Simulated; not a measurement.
Single-point calculation of TiSi₂

System: TiSi₂.
Method: RKS wB97M-V/def2-TZVP.

The geometry comes from this level: PBE0-D4/def2-TZVP.

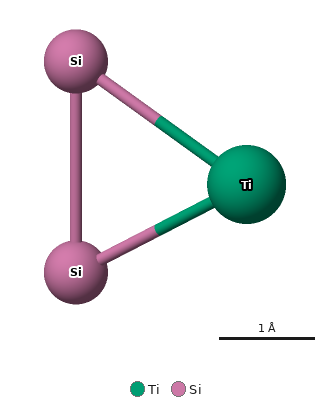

The structure as given in the input (ball-and-stick view, seen at a tilt). Sticks mark near contacts. Bond lengths as drawn: Si–Si 2.27 Å and Si–Ti 2.32 Å.

Input file:
```yaml
crystal:
  periodic: [false, false, false]
  atoms:
    - {symbol: Ti, position_ang: [-0.546167, -1.217208, 0.216068]}
    - {symbol: Si, position_ang: [-0.534784, 1.083995, 0.527964]}
    - {symbol: Si, position_ang: [1.080951, 0.133212, -0.744032]}
basis:
  gaussian: {orbitals: def2-TZVP, initial_orbitals: start.molden}
hamiltonian: {xc: {name: wB97M-V}}
scf: {omitted_lower_state_checks: [starts]}
output: {orbitals: {seedname: orbitals}}
```

Run on 4 threads of Intel Xeon, 15 GiB of memory available, shared host.

Launched with:
```bash
dft run in.yaml --threads 4 --pin off --events-out ev --progress --plain --max-ram 3916MiB
```

Output:
```
Functional definition: wB97M-V
  name "wB97M-V"
  cite "Mardirossian & Head-Gordon, J. Chem. Phys. 144, 214110 (2016) doi:10.1063/1.4952647"
  cite "Becke, J. Chem. Phys. 107, 8554 (1997) doi:10.1063/1.475007"
  cite "Vydrov & Van Voorhis, J. Chem. Phys. 133, 244103 (2010) doi:10.1063/1.3521275"
  # Of w^i u^j: cxij and so on, Table III.
  parameter omega = 0.3/bohr
  parameter cx = 0.15
  parameter cx01 = 1.007
  parameter cx10 = 0.259
  parameter css00 = 0.443
  parameter css04 = -1.437
  parameter css10 = -4.535
  parameter css20 = -3.390
  parameter css43 = 4.278
  parameter cos00 = 1.000
  parameter cos10 = 1.358
  parameter cos20 = 2.924
  parameter cos21 = -8.812
  parameter cos60 = -1.390
  parameter cos61 = 9.142
  parameter b = 6.0
  parameter c = 0.01
  gx(w, u) = 1 - cx + cx01*u + cx10*w
  gss(w, u) = css00 + css04*u^4 + css10*w + css20*w^2 + css43*w^4*u^3
  gos(w, u) = cos00 + cos10*w + (cos20 + cos21*u)*w^2 + (cos60 + cos61*u)*w^6
  exchange = spin_sum(e_x_unif_sr(omega)*gx(b97_w, b97_u_x)) + cx*exact_x_sr(omega) + exact_x_lr(omega)
  correlation = spin_sum(e_c_pw_mod_same_spin*gss(b97_w, b97_u_same))
      + integral(e_c_pw_mod_opposite_spin*gos(b97_w_opposite, b97_u_opposite)) + vv10(b, c)
these checks for a lower state are left out or cut short: starts
955 factors; their error is unknown
194 factors; integrals over basis functions are off by at most 7.8e-5 eV
mean field evaluation 1: about -38863.4180 eV, gradient 8.8e0 eV
mean field evaluation 2: about -38863.5310 eV, gradient 2.4e-1 eV
mean field evaluation 4: about -38863.6451 eV, gradient 8.4e-2 eV
mean field evaluation 8: about -38863.6451 eV, gradient 3.0e-4 eV
mean field -38863.64511604 eV, -1428.2126152898 hartree, gradient 5.4e-6 eV, S^2 0.000000; 0 other end points of the search recorded, 0 dependent functions left out
reference -38863.64515557 eV, -1428.2126167423 hartree; 25, 25 occupied and 94, 94 virtual orbitals, 955 factors
Total energy: -38863.64515557 eV, -1428.2126167423 hartree
Checks for a lower state left out: starts
```

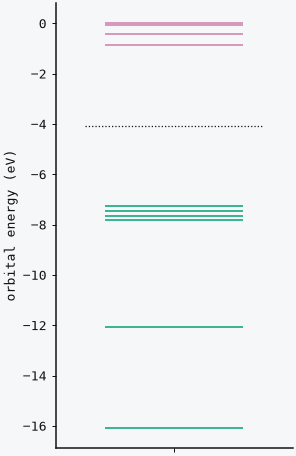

Orbital energies near the frontier; the dotted line parts filled from empty levels, and levels within 0.02 eV of each other stand side by side. Highest filled −7.25 eV, lowest empty −0.86 eV, 6.39 eV apart.

Key numbers:

- outcome: converged
- total energy: −38863.6452 eV
- SCF solution under orbital rotations: stable
- HOMO: −7.25 eV
- LUMO: −0.86 eV
- wall time: 6 s (CPU time 22 s)
- peak memory: 0.43 GiB
